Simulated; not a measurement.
## AlN (F-43m): B_i (void), q = +2

How does the lattice of AlN (F-43m) respond to B_i (void) at charge +2, and which states lie at the filling edge? The model is a cell of 54 host atoms with 1 B put in.

Main program and level: unnamed code; plane-wave PAW DFT, r2SCAN; relaxation and single points of a defect supercell at fixed charge in a uniform background.

### Step 1. The structure

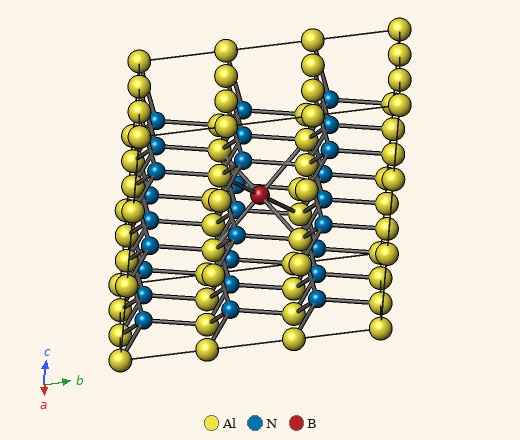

The cell as given, slightly off an axis (aluminium yellow, nitrogen blue, boron red). Bonds to atoms that aren't drawn are left out. Some periodic images of atoms are drawn too.

The cell holds 55 atoms: 27 Al, 27 N and 1 B. Its edges and angles: a = 9.269 Å, b = 9.269 Å, c = 9.269 Å, α = 60.0°, β = 60.0°, γ = 60.0°. It derives from AlN (space group F-43m). Nearest the centre at fractional (0.167, 0.833, 0.833): B55 at 0.00 Å, N18 at 1.89 Å, N36 at 1.89 Å, N14 at 1.89 Å, N6 at 1.89 Å, Al35 at 2.18 Å, Al31 at 2.18 Å, Al23 at 2.18 Å. The cell carries charge +2.

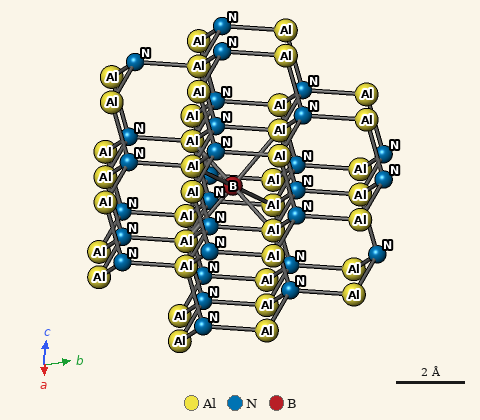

The atoms within 5 Å of the centre.

Structure file:

```xyz
55
Lattice="0.0000 6.5542 6.5542 6.5542 0.0000 6.5542 6.5542 6.5542 0.0000" Properties=species:S:1:pos:R:3 pbc="T T T"
Al    0.0000    0.0000    0.0000
N     1.0924    1.0924    1.0924
Al    2.1847    2.1847    0.0000
N     3.2771    3.2771    1.0924
Al    4.3695    4.3695    0.0000
N     5.4618    5.4618    1.0924
Al    2.1847    0.0000    2.1847
N     3.2771    1.0924    3.2771
Al    4.3695    2.1847    2.1847
N     5.4618    3.2771    3.2771
Al    6.5542    4.3695    2.1847
N     7.6466    5.4618    3.2771
Al    4.3695    0.0000    4.3695
N     5.4618    1.0924    5.4618
Al    6.5542    2.1847    4.3695
N     7.6466    3.2771    5.4618
Al    8.7389    4.3695    4.3695
N     9.8313    5.4618    5.4618
Al    0.0000    2.1847    2.1847
N     1.0924    3.2771    3.2771
Al    2.1847    4.3695    2.1847
N     3.2771    5.4618    3.2771
Al    4.3695    6.5542    2.1847
N     5.4618    7.6466    3.2771
Al    2.1847    2.1847    4.3695
N     3.2771    3.2771    5.4618
Al    4.3695    4.3695    4.3695
N     5.4618    5.4618    5.4618
Al    6.5542    6.5542    4.3695
N     7.6466    7.6466    5.4618
Al    4.3695    2.1847    6.5542
N     5.4618    3.2771    7.6466
Al    6.5542    4.3695    6.5542
N     7.6466    5.4618    7.6466
Al    8.7389    6.5542    6.5542
N     9.8313    7.6466    7.6466
Al    0.0000    4.3695    4.3695
N     1.0924    5.4618    5.4618
Al    2.1847    6.5542    4.3695
N     3.2771    7.6466    5.4618
Al    4.3695    8.7389    4.3695
N     5.4618    9.8313    5.4618
Al    2.1847    4.3695    6.5542
N     3.2771    5.4618    7.6466
Al    4.3695    6.5542    6.5542
N     5.4618    7.6466    7.6466
Al    6.5542    8.7389    6.5542
N     7.6466    9.8313    7.6466
Al    4.3695    4.3695    8.7389
N     5.4618    5.4618    9.8313
Al    6.5542    6.5542    8.7389
N     7.6466    7.6466    9.8313
Al    8.7389    8.7389    8.7389
N     9.8313    9.8313    9.8313
B    10.9236    6.5542    6.5542
```

Screening for the image-charge correction: ε∞ = 4.64, ε0 = 8.51, computed on the host (DFPT, PBEsol, on the r2SCAN cell), and a cell off the functional's own equilibrium shifts the ionic part.

The cell's shortest repeat is 9.3 Å.

Spin is on, and the cell's moment is fixed at 1 μB.

### Step 2. Geometry, r2SCAN

Random displacements of about 0.05 Å break the site symmetry at the start, so that the relaxation can reach a distorted minimum if there is one. Forces are taken at one point at (¼, ¼, ¼). The cell holds 2 electrons fewer than the neutral one, with a uniform background that keeps it neutral on the whole. The electron count is odd, so at least one spin is unpaired; this run locks the moment at 1 μB.

File qp2_M1.relax/input.yaml:

```yaml
crystal:
  lattice:
    - [0.0, 2.18472995, 2.18472995]
    - [2.18472995, 0.0, 2.18472995]
    - [2.18472995, 2.18472995, 0.0]
  atoms:
    - { symbol: Al, position: [0.0, 0.0, 0.0] }
    - { symbol: "N", position: [0.25, 0.25, 0.25] }
  supercell: [3, 3, 3]
  defects:
    - { interstitial: { symbol: B, position: [0.166667, 0.833333, 0.833333] } }
total_charge: 2
basis:
  ecutwfc: 500
  xc_grid: 2
hamiltonian:
  xc: r2scan
  pseudopotentials: { kind: paw, paw: { folder: soft_1 } }
kpoints:
  mp_grid: { grid: [1, 1, 1], shift: [0.25, 0.25, 0.25] }
magnetization:
  spin_polarized: true
  initial_magnetization: 1
  spin_locking: { lock_magnetization: hard }
scf:
  occupations: { method: fixed }
  max_iter: 60
output:
  forces: true
  charged_corrections: { epsilon: 4.64, static_epsilon: 8.51 }
relax:
  f_tol: 0.02
  max_steps: 80
  random_displacement: { amplitude: 0.05, seed: 1117 }
checkpoint:
  write: "../qp2_M1.relax.run"
  compress: false
  write_wavefunctions: true
  write_every: 100000
```

Launch:

```
$ dft run input.yaml --threads 4 --pin off --max-ram 7536MiB --backend cpu --events-out ev --progress --plain --runs-dir out
```

Numbers of over 12 decimals in the logs are rounded to 6 here.

Log:

```text
[... repeated set-up lines and file paths are left out, and long positions are rounded to six places ...]
Warning: This run holds its total moment fixed (magnetization.spin_locking.lock_magnetization: hard) and mixes its density by anderson or broyden (scf.mixing.algorithm, typed or taken by auto). [...]
Engine: dft, aarch64-unknown-linux-gnu
Pseudopotentials: kind: paw
Pseudopotential: Al, paw, valence charge 3, recommended cutoff 500 eV (meta_gga), soft_1/Al.paw
Pseudopotential: N, paw, valence charge 5, recommended cutoff 500 eV (meta_gga), soft_1/N.paw
Pseudopotential: B, paw, valence charge 3, recommended cutoff 500 eV (meta_gga), soft_1/B.paw
Functional definition: r2SCAN
  parameter k0 = 0.174
  parameter k1 = 0.065
  parameter a1 = 4.9479
  exchange = r2scan_x(k0 = k0, k1 = k1, a1 = a1)
  correlation = r2scan_c
Crystal: 55 atoms, lattice volume = 563.102 Å³
Basis set: ecut = 500 eV, 14331 PW (Γ), exchange–correlation on 144×144×144 points (8 copies of the dense FFT grid, shifted against one another)
Bands: 164, of which v1, the nominal top of the filled ones, is band 109 counted from 1 (108 counted from 0)
Symmetry: 1 space group operations
k-points: 1
Non-local potential: Al, projectors of the file, l = 0: 2, l = 1: 2, l = 2: 1
Non-local potential: N, projectors of the file, l = 0: 2, l = 1: 2, l = 2: 1
Non-local potential: B, projectors of the file, l = 0: 2, l = 1: 2, l = 2: 1
PAW form: soft (Blöchl's): semilocal exchange-correlation on the pseudo side does not see the compensation charge
PAW frozen core: Al, regenerated for the run's functional (the file was generated under x = pbe(κ = 0.804, μ = 0.219515), c = pbe(β = 0.066725))
PAW frozen core: N, regenerated for the run's functional (the file was generated under x = pbe(κ = 0.804, μ = 0.219515), c = pbe(β = 0.066725))
PAW frozen core: B, regenerated for the run's functional (the file was generated under x = pbe(κ = 0.804, μ = 0.219515), c = pbe(β = 0.066725))
PAW one-centre angular grid: Al, 302 points (default); XC on 160 Gauss nodes
PAW one-centre angular grid: N, 302 points (default); XC on 160 Gauss nodes
PAW one-centre angular grid: B, 302 points (default); XC on 223 of its mesh's 2233 points in the sphere
Initial density: superposition of atomic densities (chi_scale 0.1, normalization cell, long waves kept (reshape's long-wave potential 0.04 eV rms))
Starting moments: Σ|m| = 1 μB on 55 of 55 sites
Initial wavefunctions: pseudopotential atomic-orbital guess
Functional: x = r2scan, c = r2scan; τ floored in thin density (d = 2e-4 eV/Å³)
SCF iter   1: F=—  HF=-25264.629069 eV  |F-HF|=—  |Δ(HF+E_count)|=         —  Δρ=7.28e-2 (↑7.24e-2 ↓7.28e-2)  dr2=1.48e2  dr2_τ=3.93e0  dr2_m=1.47e-1  M=1.000 μB ∫|m|=1.008 μB  β_m=1.20  ethr=3.10e-3  ⟨swp⟩=4.0  Hψ=1078  notcnv=0  defer=104
preconditioner: auto → Resta (q_TF=auto, 2.327 Å⁻¹)  ε∞=3.3  [insulator: Δε(μ)=0.910 eV  Ē_g=15.276 eV  n_scr=112 (ndim 8)  ℏωp=23.1 eV  f_vac=0.000  ε∞_Penn≈3.3]
spin=Collinear: Resta preconditioning applied to the charge; magnetization (m = ρ↑ − ρ↓) channel mixes plain (no charge-response kernel on spin).
SCF iter   2: F=—  HF=-25234.608646 eV  |F-HF|=—  |Δ(HF+E_count)|=    3.00e1  Δρ=3.69e-2 (↑3.69e-2 ↓3.66e-2)  dr2=3.90e1  dr2_τ=3.34e-1  dr2_m=1.04e-2  M=1.000 μB ∫|m|=1.128 μB  β_m=1.20  ethr=3.10e-3  ⟨swp⟩=3.0  Hψ=576  notcnv=0  defer=106  κ⁻¹=1.0e0(r=1)
SCF iter   3: F=—  HF=-25229.585055 eV  |F-HF|=—  |Δ(HF+E_count)|=    5.02e0  Δρ=1.84e-2 (↑1.83e-2 ↓1.84e-2)  dr2=4.92e0  dr2_τ=4.90e-2  dr2_m=1.82e-3  M=1.000 μB ∫|m|=1.173 μB  β_m=1.20  ethr=3.10e-3  ⟨swp⟩=2.5  Hψ=568  notcnv=0  defer=106  κ⁻¹=5.8e-2(r=2)
SCF iter   4: F=—  HF=-25230.038420 eV  |F-HF|=—  |Δ(HF+E_count)|=   4.53e-1  Δρ=1.22e-2 (↑1.21e-2 ↓1.22e-2)  dr2=1.76e0  dr2_τ=2.39e-2  dr2_m=5.14e-4  M=1.000 μB ∫|m|=1.162 μB  β_m=1.20  ethr=2.27e-3  ⟨swp⟩=2.0  Hψ=349  notcnv=0  defer=106  κ⁻¹=6.2e-3(r=3)
SCF iter   5: F=—  HF=-25230.179796 eV  |F-HF|=—  |Δ(HF+E_count)|=   1.41e-1  Δρ=1.64e-3 (↑1.58e-3 ↓1.64e-3)  dr2=4.31e-2  dr2_τ=7.87e-4  dr2_m=7.70e-4  M=1.000 μB ∫|m|=1.140 μB  β_m=1.20  ethr=8.13e-4  ⟨swp⟩=2.0  Hψ=396  notcnv=0  defer=106  κ⁻¹=1.1e-4(r=4)
SCF iter   6: F=—  HF=-25230.184171 eV  |F-HF|=—  |Δ(HF+E_count)|=   4.37e-3  Δρ=8.91e-4 (↑8.91e-4 ↓8.49e-4)  dr2=1.20e-2  dr2_τ=1.51e-4  dr2_m=2.26e-4  M=1.000 μB ∫|m|=1.145 μB  β_m=1.20  ethr=1.99e-5  ⟨swp⟩=3.0  Hψ=508  notcnv=0  defer=107  κ⁻¹=7.4e-5(r=5)
SCF iter   7: F=—  HF=-25230.186403 eV  |F-HF|=—  |Δ(HF+E_count)|=   2.23e-3  Δρ=4.85e-4 (↑4.73e-4 ↓4.85e-4)  dr2=3.47e-3  dr2_τ=3.58e-5  dr2_m=2.23e-5  M=1.000 μB ∫|m|=1.146 μB  β_m=1.20  ethr=5.51e-6  ⟨swp⟩=3.0  Hψ=453  notcnv=0  defer=107  κ⁻¹=1.6e-5(r=6)
SCF iter   8: F=—  HF=-25230.186809 eV  |F-HF|=—  |Δ(HF+E_count)|=   4.05e-4  Δρ=2.25e-4 (↑2.05e-4 ↓2.25e-4)  dr2=6.00e-4  dr2_τ=1.00e-5  dr2_m=3.61e-5  M=1.000 μB ∫|m|=1.144 μB  β_m=1.20  ethr=1.60e-6  ⟨swp⟩=2.0  Hψ=501  notcnv=0  defer=107  κ⁻¹=5.8e-6(r=7)
SCF iter   9: F=—  HF=-25230.187186 eV  |F-HF|=—  |Δ(HF+E_count)|=   3.77e-4  Δρ=1.50e-4 (↑1.50e-4 ↓1.04e-4)  dr2=2.98e-4  dr2_τ=2.84e-6  dr2_m=1.79e-5  M=1.000 μB ∫|m|=1.145 μB  β_m=1.20  ethr=2.76e-7  ⟨swp⟩=2.0  Hψ=449  notcnv=0  defer=107  κ⁻¹=8.4e-7(r=8)
SCF iter  10: F=—  HF=-25230.187230 eV  |F-HF|=—  |Δ(HF+E_count)|=   4.44e-5  Δρ=9.12e-5 (↑9.12e-5 ↓8.35e-5)  dr2=1.40e-4  dr2_τ=9.88e-7  dr2_m=1.79e-6  M=1.000 μB ∫|m|=1.145 μB  β_m=1.20  ethr=1.38e-7  ⟨swp⟩=2.0  Hψ=447  notcnv=0  defer=107  κ⁻¹=7.6e-7(r=8)
SCF iter  11: F=—  HF=-25230.187249 eV  |F-HF|=—  |Δ(HF+E_count)|=   1.85e-5  Δρ=3.62e-5 (↑3.62e-5 ↓3.59e-5)  dr2=2.65e-5  dr2_τ=3.80e-7  dr2_m=7.18e-7  M=1.000 μB ∫|m|=1.144 μB  β_m=1.20  ethr=6.47e-8  ⟨swp⟩=2.0  Hψ=410  notcnv=0  defer=107  κ⁻¹=3.5e-6(r=8)
SCF iter  12: F=—  HF=-25230.187253 eV  |F-HF|=—  |Δ(HF+E_count)|=   4.57e-6  Δρ=1.76e-5 (↑1.76e-5 ↓1.67e-5)  dr2=4.41e-6  dr2_τ=5.98e-8  dr2_m=3.01e-7  M=1.000 μB ∫|m|=1.144 μB  β_m=1.20  ethr=4.61e-9  ⟨swp⟩=4.0  Hψ=850  notcnv=0  κ⁻¹=1.6e-6(r=8)
SCF iter  13: F=-25230.187255 eV  HF=-25230.187255 eV  |F-HF|=2.60e-8  |Δ(HF+E_count)|=   1.86e-6  Δρ=8.07e-6 (↑8.07e-6 ↓7.83e-6)  dr2=7.32e-7  dr2_τ=1.60e-8  dr2_m=4.37e-8  M=1.000 μB ∫|m|=1.144 μB  ethr=2.03e-9  ⟨swp⟩=3.0  Hψ=756  notcnv=0
SCF 1 converged in 13 iterations: F = -25230.187255 eV  dr2 = 7.32e-7
  greatest PAW one-centre occupation: 0.830 electrons in one spin orbital (limit 2), on the N atom at site 5 (counted from 0), in its partial waves of l = 0
[...]
SCF iter   2: F=—  HF=-25235.506292 eV  |F-HF|=—  |Δ(HF+E_count)|=   7.82e-5  Δρ=1.50e-4 (↑1.50e-4 ↓1.50e-4)  dr2=5.79e-4  dr2_τ=1.28e-6  dr2_m=5.04e-7  M=1.000 μB ∫|m|=1.114 μB  β_m=1.20  ethr=4.99e-7  ⟨swp⟩=2.0  Hψ=562  notcnv=0  defer=107  κ⁻¹=1.0e0(r=1)
SCF iter   3: F=—  HF=-25235.506119 eV  |F-HF|=—  |Δ(HF+E_count)|=   1.73e-4  Δρ=6.61e-5 (↑6.61e-5 ↓6.59e-5)  dr2=1.06e-4  dr2_τ=4.72e-7  dr2_m=3.85e-7  M=1.000 μB ∫|m|=1.114 μB  β_m=1.20  ethr=2.67e-7  ⟨swp⟩=2.5  Hψ=419  notcnv=0  defer=103  κ⁻¹=2.2e-1(r=2)
SCF iter   4: F=—  HF=-25235.506086 eV  |F-HF|=—  |Δ(HF+E_count)|=   3.31e-5  Δρ=2.54e-5 (↑2.52e-5 ↓2.54e-5)  dr2=8.57e-6  dr2_τ=8.53e-8  dr2_m=1.06e-7  M=1.000 μB ∫|m|=1.114 μB  β_m=1.20  ethr=4.88e-8  ⟨swp⟩=2.0  Hψ=442  notcnv=0  defer=103  κ⁻¹=4.0e-3(r=3)
SCF iter   5: F=—  HF=-25235.505874 eV  |F-HF|=—  |Δ(HF+E_count)|=   2.12e-4  Δρ=1.41e-5 (↑1.41e-5 ↓1.40e-5)  dr2=2.59e-6  dr2_τ=2.42e-8  dr2_m=1.92e-8  M=1.000 μB ∫|m|=1.114 μB  β_m=1.20  ethr=3.95e-9  ⟨swp⟩=2.0  Hψ=428  notcnv=0  defer=103  κ⁻¹=1.1e-3(r=4)
SCF iter   6: F=—  HF=-25235.505874 eV  |F-HF|=—  |Δ(HF+E_count)|=   3.83e-7  Δρ=5.46e-6 (↑4.91e-6 ↓5.46e-6)  dr2=3.83e-7  dr2_τ=4.64e-9  dr2_m=1.66e-8  M=1.000 μB ∫|m|=1.114 μB  β_m=1.20  ethr=1.19e-9  ⟨swp⟩=2.5  Hψ=419  notcnv=0  defer=103  κ⁻¹=3.9e-4(r=5)
SCF iter   7: F=—  HF=-25235.505875 eV  |F-HF|=—  |Δ(HF+E_count)|=   1.74e-7  Δρ=1.73e-6 (↑1.68e-6 ↓1.73e-6)  dr2=4.14e-8  dr2_τ=6.13e-10  dr2_m=6.67e-10  M=1.000 μB ∫|m|=1.114 μB  β_m=1.20  ethr=4.61e-11  ⟨swp⟩=4.0  Hψ=856  notcnv=0  κ⁻¹=4.6e-5(r=6)
SCF iter   8: F=-25235.505875 eV  HF=-25235.505875 eV  |F-HF|=6.59e-9  |Δ(HF+E_count)|=   2.33e-8  Δρ=1.03e-6 (↑1.03e-6 ↓1.03e-6)  dr2=1.15e-8  dr2_τ=1.47e-10  dr2_m=6.17e-11  M=1.000 μB ∫|m|=1.114 μB  ethr=1.91e-11  ⟨swp⟩=3.0  Hψ=732  notcnv=0
SCF 11 converged in 8 iterations: F = -25235.505875 eV  dr2 = 1.15e-8
relax step  11: F+E_penalty+E_count = -25235.50587461 eV  Δ(F+E_penalty+E_count) = -1.709e-3 eV  max|allowed force component| = 1.288e-2 eV/Å  Δτ_max = 0.0052 Å  (8 SCF iters, accepted)
NSCF: frozen V_eff on 1 k-points
the band table was solved once a step of the walk had ended and its energy, with any forces and stress, was formed, with the checks that follow a solve (1896 applications of the Hamiltonian). They found nothing against the state; [...]
iter 1 solved again at ethr=5.30e-12 eV; its pass at ethr=3.10e-3 eV (dr2=1.15e-8 eV) is discarded
SCF iter   1: F=—  HF=-25235.505875 eV  |F-HF|=—  |Δ(HF+E_count)|=         —  Δρ=1.03e-6 (↑1.03e-6 ↓1.03e-6)  dr2=1.15e-8  dr2_τ=1.46e-10  dr2_m=6.14e-11  M=1.000 μB ∫|m|=1.114 μB  β_m=1.20  ethr=5.30e-12  ⟨swp⟩=1.0  Hψ=914  notcnv=0
SCF iter   2: F=-25235.505875 eV  HF=-25235.505875 eV  |F-HF|=4.11e-9  |Δ(HF+E_count)|=   3.53e-9  Δρ=7.64e-7 (↑7.58e-7 ↓7.64e-7)  dr2=6.54e-9  dr2_τ=8.10e-11  dr2_m=7.43e-12  M=1.000 μB ∫|m|=1.114 μB  ethr=5.29e-12  ⟨swp⟩=2.0  Hψ=550  notcnv=0
SCF 12 converged in 2 iterations: F = -25235.505875 eV  dr2 = 6.54e-9
NSCF: frozen V_eff on 1 k-points
the band table was solved once a step of the walk had ended and its energy, with any forces and stress, was formed, with the checks that follow a solve (1261 applications of the Hamiltonian). They found nothing against the state; [...]
SCF converged after 2 iterations
Stability not checked: this state was not tested for a lower state beside it, because the mixer in use, unlike msr1, does not test its closes by its own steps (another_mixer; see scf.mixing.algorithm and scf.lower_state_search)
Magnetization: 1.0000 μB (109.0000 up, 108.0000 down)
Absolute magnetization: 1.1177 μB (∫|ρ↑−ρ↓|, with the PAW one-centre terms)
Spin contamination: 0.0054 ħ² per cell (⟨S²⟩ above its minimum at these occupations)
Per-site moments (μB) at R_I (Å): [(0.00501853, 0.766348), (0.00303184, 0.768564), (6.30131100978542e-5, 0.776401), [... 52 left out ...]
Free energy (F): -25235.505875 eV
Harris-Foulkes:  -25235.505875 eV  (|F-HF|=4.11e-9)
Internal energy: -25235.505875 eV  (E = F + TS)
E sigma→0 (E₀):  -25235.505875 eV
Fermi energy:    9.716484 (↑ 9.716484, ↓ 6.885903) eV
--- Per-component energies (eV) ---
  E_band       = 327.246281
  E_kinetic    = 4297.645036
  E_local      = -5769.920821  (includes V_loc(G=0)·N_el)
  E_nonlocal   = 1178.966088
  E_hartree    = 2158.000571
  E_xc         = -2614.539502
  E_vxc        = -3200.225777  (∫ρ·V_xc dr)
  E_paw        = -16413.060262  (= ΣΔE_a)
  E_vpaw       = -665.860458  (= ΣTr[D̂ρ^β])
  E_aug_tail   = -0.000122  (compensation charges beyond the density's cutoff)
  E_vtau       = 170.641238  (kinetic-family band-sum trace: ∫τ·v_τ [+ j·A + Jᵃ·Aᵃ] dr)
  E_ewald      = -8070.157250
  E_core_change = -2.439611  (= ΣΔE_core)
  E_smearing   = -0.000000  (= −TS)
  E_closure    = 0.000000  (closes the sum)
  E_deformation_potential = 34.878437  (in the stress; not in F)
  Σ components = -25235.505875   (vs F -25235.505875, Δ=0.00e0)
--- Forces (eV/Å), atoms counted from 1 ---
  atom   1  Al     0.01328722     0.00309080    -0.00611134
  atom   2  N     -0.00419183     0.00025924     0.00148771
  [... 2 atoms left out ...]
  atom   5  Al    -0.00104950    -0.01182888    -0.00221694
  atom   6  N     -0.00196915     0.00560813    -0.00085995
  [... 6 atoms left out ...]
  atom  13  Al    -0.00306067     0.00644955    -0.00384842
  atom  14  N     -0.00150387    -0.01231594     0.01293253
  [... 3 atoms left out ...]
  atom  18  N      0.00578986     0.00002038     0.00991487
  [... 4 atoms left out ...]
  atom  23  Al    -0.00464723     0.00282742     0.01034425
  [... 7 atoms left out ...]
  atom  31  Al    -0.00513479     0.00654562    -0.00622987
  [... 3 atoms left out ...]
  atom  35  Al     0.00342151     0.00548350    -0.00340317
  atom  36  N      0.01063223    -0.01158812    -0.00028409
  [... 18 atoms left out ...]
  atom  55  B     -0.01083252    -0.00409618    -0.00943047
  max |Σ_I F_I| component: 2.26e-2 eV/Å
--- Charged-cell corrections in eV (Makov–Payne, q = +2.000 e, ε = 8.510) ---
  F (periodic)     = -25235.505875  (uncorrected; the corrections below are reported, never added to it)
  E_corr1          = +1.183667  (monopole, q²α_M/2εL)
  F Makov-Payne    = -25234.322208  (F + E_corr1; no measured alignment; for a localised charge, not one spread in a band: unchecked)
  no potential alignment in this run, which stands beside a crystal: run the host's input off dft write-host-input, and read the two finished runs by dft place-levels (neither reads a slab, a wire or a sheet, whose cell leaves a vacuum)
--- Band table (eV) ---
  k-point 0 ↑: bands = ["-10.2926", "-8.6279", "-8.4912", "-8.3220", [... 156 left out ...] "18.2924", "18.4891", "18.5348", "18.7376"]
  k-point 0 ↓: bands = ["-10.1030", "-8.5928", "-8.4274", "-8.2853", [... 156 left out ...] "18.4320", "18.5688", "18.5826", "18.8094"]
--- Relaxed structure (11 steps of the walk, 10 accepted, 0 SCFs on fresh bases) ---
  F+E_penalty+E_count = -25235.50587461 eV   max|allowed force component| = 1.288e-2 eV/Å
  atoms:
    - { symbol: Al, position: [-0.003720, 0.013115, -0.006233] }
    - { symbol: N, position: [0.084502, 0.082234, 0.082239] }
    [... 2 atoms left out ...]
    - { symbol: Al, position: [-0.003953, 0.013496, 0.661709] }
    - { symbol: N, position: [0.079731, 0.095230, 0.745367] }
    [... 6 atoms left out ...]
    - { symbol: Al, position: [-0.014770, 0.649039, 0.014696] }
    - { symbol: N, position: [0.094163, 0.757378, 0.053697] }
    [... 3 atoms left out ...]
    - { symbol: N, position: [0.094684, 0.758648, 0.760364] }
    [... 4 atoms left out ...]
    - { symbol: Al, position: [0.328145, 0.013099, 0.661931] }
    [... 7 atoms left out ...]
    - { symbol: Al, position: [0.350331, 0.648287, 0.015941] }
    [... 3 atoms left out ...]
    - { symbol: Al, position: [0.349084, 0.648979, 0.650890] }
    - { symbol: N, position: [0.388041, 0.757370, 0.759821] }
    [... 18 atoms left out ...]
    - { symbol: B, position: [0.196321, 0.746759, 0.861968] }
```

Elapsed: 3.6 min, on 4 threads of Arm Neoverse V1, shared host; peak memory 1.8 GiB.

(Continued in part 2 of 2.)

[Logs are printed without paths, hosts, clocks, repeated set-up lines and the standing remarks that a program may print on its own settings, such as how far it seeks lower states.]

[Hosts, paths, dates, database ids (printed as entryN), source tags and the programs' standing remarks are cut or masked in the printed files.]

[A defect's name tells the site on which it was built; relaxed atoms can leave that site.]

[For some hosts the program warned that the k-mesh of the response run may be too coarse for force constants and the static dielectric constant; such warnings are not shown here.]
